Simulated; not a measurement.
# LiF (Fm-3m): V_F-H, q = 0, part 2 of 2

Aim: the structure, spin and electronic states of V_F-H in LiF (Fm-3m) with charge 0. The model is a cell of 54 host atoms with 1 F taken out and 1 H put in.

Plane-wave PAW DFT, PBEsol; relaxation and single points of a defect supercell.

So far. Step 2 (Relaxation, PBEsol): Neighbours of the added atoms: H54: Li34 2.01, Li28 2.01, Li46 2.01 Å.

### Step 3. Single point on the relaxed structure

Level of this step: plane-wave PAW DFT, PBEsol; single point of a neutral defect supercell on the structure relaxed with PBEsol; PAW set soft_1.

Defect states can disperse in a cell of this size, so the energy is taken again at a 2×2×2 shifted mesh, on the relaxed structure. This run also reports how far each state near the gap is spread.

The sampling is now a 2×2×2 shifted mesh.

Input file q0.point/input.yaml:

```yaml
crystal:
  checkpoint: "../q0.relax.run"
  host: checkpoint
basis:
  ecutwfc: 420
  xc_grid: 2
hamiltonian:
  xc: pbesol
  pseudopotentials: { kind: paw, paw: { folder: soft_1 }, xc_functional: pbe }
kpoints:
  mp_grid: { grid: [2, 2, 2], shift: [0.5, 0.5, 0.5] }
scf:
  occupations: { method: fermi_dirac, width: 0.01 }
  max_iter: 100
output:
  forces: true
  eigenvalues: true
  charged_corrections:
    epsilon: 2.09
    static_epsilon: 9.46
    defect_position: [0.5, 0.5, 0.5]
  eigenstates: { localisation: true }
  populations: true
  band_densities: [{ bands: [v1, v1] }, { bands: [c1, c1] }]
  write_density: true
  write_potential: true
  volumetric_format: npy
  elf: true
checkpoint:
  read: "../q0.relax.run"
  write: "../q0.point.run"
  compress: false
  write_wavefunctions: false
  write_every: 100000
```

Run with:

```sh
$ dft run input.yaml --threads 4 --pin off --max-ram 7536MiB --backend cpu --events-out ev --progress --plain --runs-dir out
```

Numbers of over 12 decimals in the logs are rounded to 6 here.

Output:

```text
[...]
crystal.checkpoint: the structure is that of <dir>, a `relax` run, at its step 4: its result, under pbesol at a charge of 0 e; 54 atoms read, 0 with a starting moment; crystal.structure_sha256 for this input is
[...]
Crystal: 54 atoms, lattice volume = 434.138 Å³
Basis set: ecut = 420 eV, 8441 PW (Γ), exchange–correlation on 120×120×120 points (8 copies of the dense FFT grid, shifted against one another)
Bands: 186, of which v1, the nominal top of the filled ones, is band 132 counted from 1 (131 counted from 0)
Symmetry: 1 space group operations
[...]
k-points: 4 of 8 (time reversal used)
[...]
iter 1 solved again at ethr=7.67e-7 eV; its pass at ethr=3.10e-3 eV (dr2=2.02e-3 eV) is discarded
[...]
SCF iter   6: F=-26389.964389 eV  HF=-26389.964389 eV  |F-HF|=5.80e-9  |Δ(HF+E_count)|=   1.52e-7  Δρ=1.65e-6  dr2=1.31e-8  ethr=3.79e-11  ⟨swp⟩=21.2  Hψ=5701  notcnv=0
SCF 1 converged in 6 iterations: F = -26389.964389 eV  dr2 = 1.31e-8
[...]
SCF converged after 6 iterations
Free energy (F): -26389.964389 eV
[...]
Internal energy: -26389.964389 eV  (E = F + TS)
E sigma→0 (E₀):  -26389.964389 eV
Fermi energy:    6.660924 eV
[...]
--- Forces (eV/Å), atoms counted from 1 ---
  atom   1  Li     0.00014834     0.00019608    -0.00007882
  atom   2  F     -0.00013335    -0.00030566     0.00026242
  [... 23 atoms left out ...]
  atom  26  F      0.00112319     0.00098582     0.00160140
  [... 1 atom left out ...]
  atom  28  Li     0.00458335     0.00431092     0.01101227
  [... 2 atoms left out ...]
  atom  31  F     -0.00008483     0.00190151    -0.00138906
  atom  32  Li     0.00446452     0.01155278     0.00445747
  [... 1 atom left out ...]
  atom  34  Li    -0.01095131    -0.00437106    -0.00448564
  [... 8 atoms left out ...]
  atom  43  F      0.00169758     0.00002447    -0.00187610
  atom  44  Li     0.01128173     0.00439808     0.00432301
  [... 1 atom left out ...]
  atom  46  Li    -0.00449894    -0.01174046    -0.00427171
  [... 3 atoms left out ...]
  atom  50  Li    -0.00431748    -0.00417307    -0.01144513
  [... 3 atoms left out ...]
  atom  54  H     -0.00013074    -0.00062142     0.00009875
  max |Σ_I F_I| component: 1.69e-5 eV/Å
--- Band table (eV) ---
[...]
[... further k-points left out ...]
--- Löwdin populations: 54 sites ---
  site symbol       q [e]
     0     Li      2.2211
     1      F      7.7196
  [... 23 atoms left out ...]
    25      F      7.7213
  [... 1 atom left out ...]
    27     Li      2.2447
  [... 2 atoms left out ...]
    30      F      7.7213
    31     Li      2.2447
  [... 1 atom left out ...]
    33     Li      2.2447
  [... 8 atoms left out ...]
    42      F      7.7213
    43     Li      2.2447
  [... 1 atom left out ...]
    45     Li      2.2447
  [... 3 atoms left out ...]
    49     Li      2.2447
  [... 3 atoms left out ...]
    53      H      1.5672
  spilling = 0.006031 (of n_electrons = 264.000000)
--- Band densities, each state counted as filled ---
  window                                       electrons  max residual (eV)  cut levels
  bands: [v1, v1]                               2.000000             1.1e-9           0
  bands: [c1, c1]                               2.000000             7.0e-5           0
```

Wall time 43 s (4 threads of Arm Neoverse N1, shared host); peak memory 1.7 GiB; 2.7 min of CPU time.

Under PBEsol at a 2×2×2 shifted mesh the largest force component on this structure is 0.01 eV/Å.

States next to the filling edge at the first k-point, on the run's own zero (eigenstates.tsv). The participation number counts the atoms that a state is spread over, of 54; bands count from 0.

```
spin  band  energy (eV)  occupation  participation  largest share on  share
both   126        0.678        2.00           25.0               F12   0.05
both   127        0.707        2.00           24.1               F53   0.06
both   128        0.707        2.00           24.1                F2   0.06
both   129        0.803        2.00           25.3               F14   0.05
both   130        0.803        2.00           25.3                F6   0.05
both   131        3.005        2.00            2.3               H54   0.65
both   132       10.227        0.00           52.1               Li1   0.03
both   133       10.958        0.00           40.8               H54   0.07
both   134       11.242        0.00           26.5               H54   0.11
both   135       11.242        0.00           26.5               H54   0.11
both   136       11.562        0.00           49.4                F2   0.03
```

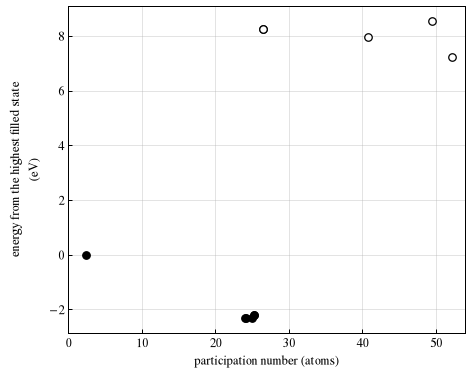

States next to the filling edge at the first k-point: energy against spread. Filled marks are occupied, open marks empty.

Under PBEsol at the first k-point of a 2×2×2 shifted mesh, the highest filled state is spread over 2 of 54 atoms, and the lowest empty one, 7.22 eV above it, is spread over 52 of 54 atoms.

Valence electrons by atom (Löwdin), nearest atoms first, with the excess over far atoms of the same element, which can also hold differences between inequivalent host sites (the log counts sites from 0):

```
atom  distance from the centre (Å)  electrons  excess
 H54                          0.01      1.567       -
Li32                          2.00      2.245   0.024
Li44                          2.01      2.245   0.024
Li50                          2.01      2.245   0.024
Li28                          2.01      2.245   0.024
Li34                          2.02      2.245   0.024
Li46                          2.02      2.245   0.024
 F26                          2.82      7.721   0.002
```

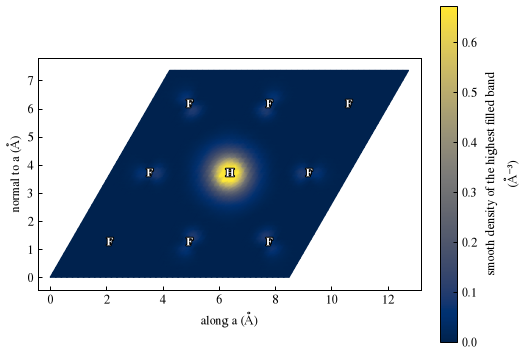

Smooth density of the highest filled band in the ac plane at fractional y = 0.500, through the centre, with atoms of F and H within 0.45 Å of it.

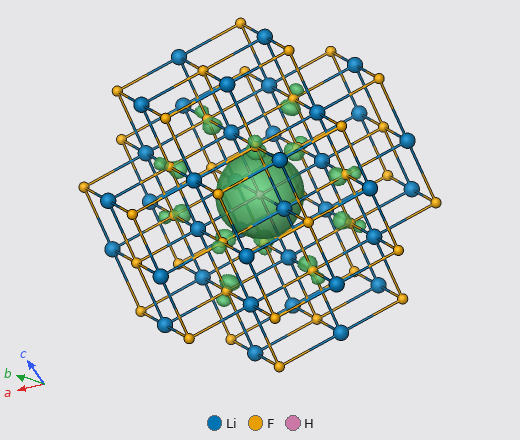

Surface of smooth density of the highest filled band = 0.049 Å⁻³, which holds about 70 % of the integral of its size. Atoms within 5.5 Å of the centre are drawn.

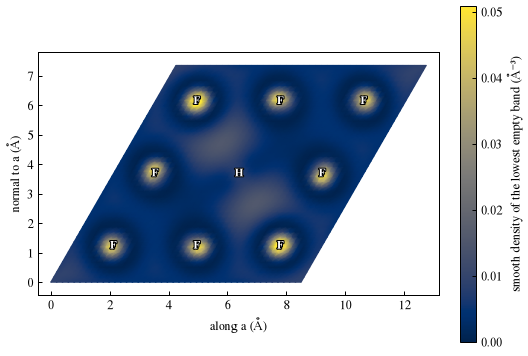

Smooth density of the lowest empty band in the ac plane at fractional y = 0.500, through the centre, with atoms of F and H within 0.45 Å of it.

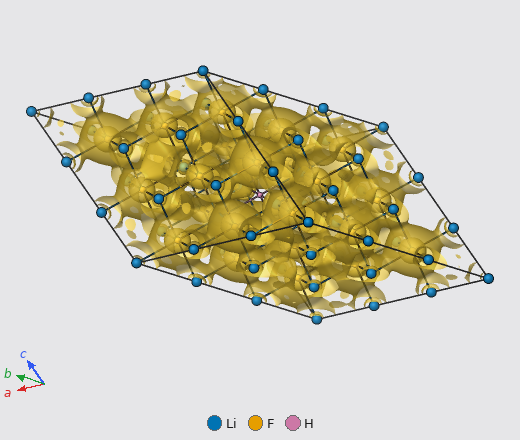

Surface of smooth density of the lowest empty band = 0.0043 Å⁻³, which holds about 70 % of the integral of its size. Bonds to atoms that aren't drawn are left out. H lies hidden behind other atoms in this view.

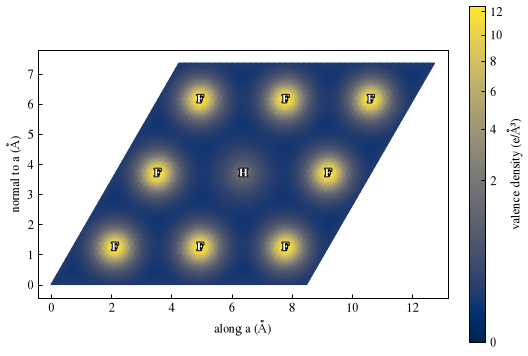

Valence density in the ac plane at fractional y = 0.500, through the centre, with atoms of F and H within 0.45 Å of it. It is the smooth field of the valence electrons, not physical close to the nuclei. The colour scale is stretched toward low values.

From the caveats of place-levels on the PBEsol run of this state at a 2×2×2 shifted mesh, each cut to its opening words:

- charge 0: its alignment with the host at atomic sites is doubtful: the cell is too small to show whether the defect's potential has decayed: take a larger one

### Step 4. Results

```
charge                                                                 : 0
total moment                                                           : none, the run has no spin polarisation
energy gained in the first finished relaxation of this state as set up : 0.50 eV, from the start as set up
largest displacement from the places given at the start                : 0.33 Å
atoms nearest to the centre                                            : H 0.01, Li 2.00, Li 2.01, Li 2.01, Li 2.01, Li 2.02, Li 2.02 Å
highest filled state at the first k-point                              : spread over 2 of 54 atoms
lowest empty state at the first k-point                                : 7.22 eV above it, spread over 52 of 54 atoms
```

At charge 0 the cell relaxes by 0.50 eV from its start (a figure that depends in part on that start) in its first finished relaxation; after the last one (PBEsol) atoms stand up to 0.33 Å from the places given at the start; at the first k-point the highest filled state is spread over 2 of 54 atoms and the lowest empty one lies 7.22 eV above it. place-levels (PBEsol) holds charge 0 at 0 μB (lowest) and 2 μB (5.61 eV over the lowest), and puts (+1/0) at 1.89 eV above the valence top, with a gap of 9.06 eV. The energy fell by 0.495 eV from the randomly displaced start; against the sites as typed, H54 ends farthest off, by 0.33 Å, once the mean shift is taken out. Keep in mind: the images are only 8.5 Å apart; PBEsol makes the gap too small and tends to spread out bound carriers.

[Logs are printed without paths, hosts, clocks, repeated set-up lines and the standing remarks that a program may print on its own settings, such as how far it seeks lower states.]

[Hosts, paths, dates, database ids (printed as entryN), source tags and the programs' standing remarks are cut or masked in the printed files.]

[A defect's name tells the site on which it was built; relaxed atoms can leave that site.]

[For some hosts the program warned that the k-mesh of the response run may be too coarse for force constants and the static dielectric constant; such warnings are not shown here.]
